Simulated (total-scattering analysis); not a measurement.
# Rock-salt KF on heating

512 atoms of rock-salt KF were heated step by step at zero pressure. The method: classical molecular dynamics, Lennard-Jones and Coulomb ion parameters for SPC/E (Joung and Cheatham, J. Phys. Chem. B 112, 9020 (2008)), full charges. Each point is an average over 5.2 ps; the energy holds the mean potential energy and 3/2 kT of motion. The run at 1650 K is left out, neither a sound crystal nor a full liquid.

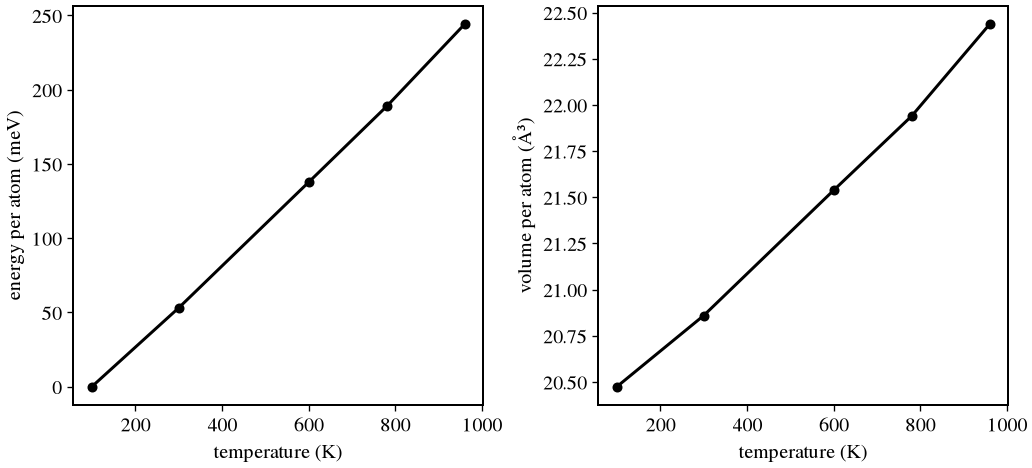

In the crystal the energy rises in a nearly straight line. Up to 600 K its slope is 3.20 k per atom (k is Boltzmann's constant). Classical mechanics gives 3 k for atoms on harmonic springs, half in motion and half in the springs: the rule of Dulong and Petit. The small difference comes from forces that aren't quite harmonic. Quantum effects, which this run leaves out, would lower it at low temperature. The volume per atom grows with it. A straight line up to 600 K means a linear expansion coefficient of 34 × 10⁻⁶ per K (a third of the relative slope of the volume). That is this potential's value, not a measured one. None of the runs shown melted in its few picoseconds. A small perfect crystal without a surface can be heated well beyond its melting point before it melts.

Values given without a source come from calculations.

Run time: 81 s on 1 thread of Arm Neoverse V2, shared host (LAMMPS, dynamics of 58017 steps in all, KF, 512 atoms).
